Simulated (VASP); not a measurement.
# Vibrational modes of BiTeBr

BiTeBr in the trigonal space group P3m1; a = 4.231 Å and c = 6.321 Å. Drawn are two of the zone-centre modes. The arrows give direction and relative size of each atom's displacement. Modes computed with LDA in VASP (8 × 8 × 6 k-points), at the computed lattice constants.

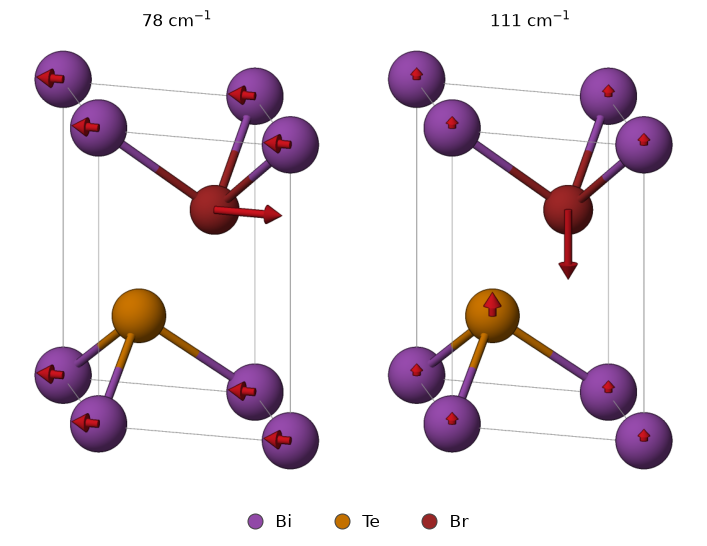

- The mode at 78 cm⁻¹ is twofold, so the motion can also point elsewhere; in it Br has 70 % of the kinetic energy.
- The mode at 111 cm⁻¹: Br has 79 % of the kinetic energy. It absorbs infrared light.
- The electric field that a polar vibration sets up near the zone centre splits off a longitudinal mode at a higher frequency, which isn't drawn here.

The run (VASP, DFPT phonons and dielectric response, LDA, BiTeBr, 3 atoms, k-mesh 8×8×6, cutoff 450 eV) took 16 min on 4 MPI ranks of AMD EPYC 7R43 (Zen 3), shared host.
